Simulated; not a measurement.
# How the atoms of TlBi₂ vibrate

TlBi₂, hexagonal, space group P6/mmm (No. 191). The arrows show how the atoms move in three of the vibrations at the zone centre; half a period later all arrows turn round. Modes computed with PBEsol by linear response (a plane-wave cutoff of 420 eV and 12 × 12 × 16 k-points), at the computed lattice constants.

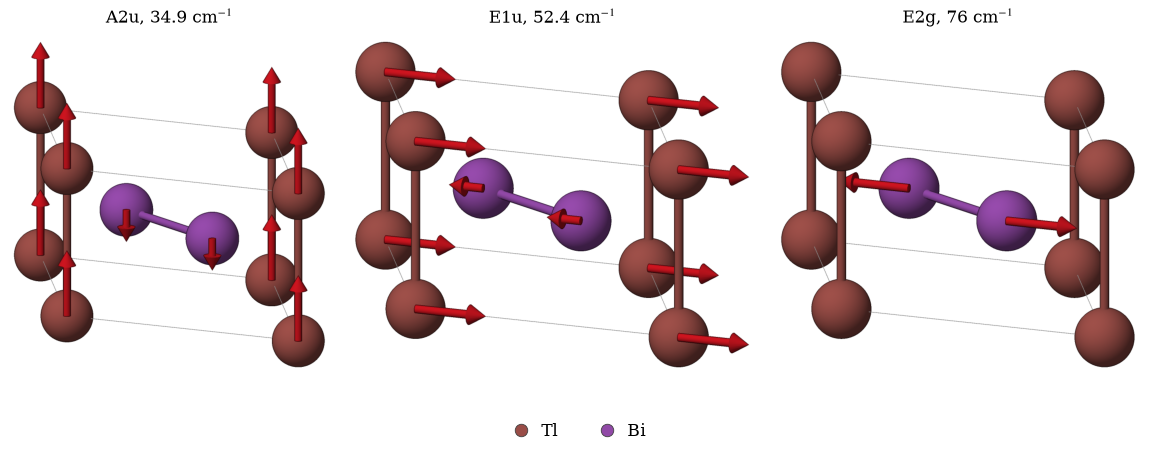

The A2u mode at 34.9 cm⁻¹: Tl has 67 % of the kinetic energy. The E1u mode at 52.4 cm⁻¹ is twofold, so the motion can also point elsewhere; in it Tl has 67 % of the kinetic energy. The E2g mode at 76 cm⁻¹ is twofold, so the motion can also point elsewhere; in it the Tl atom stays at rest and the Bi atoms move.

Cost of the run (DFPT phonons, PBEsol, TlBi2, 3 atoms, k-mesh 12×12×16, cutoff 420 eV): 88 s of wall time on 4 threads of Arm Neoverse V2, shared host.
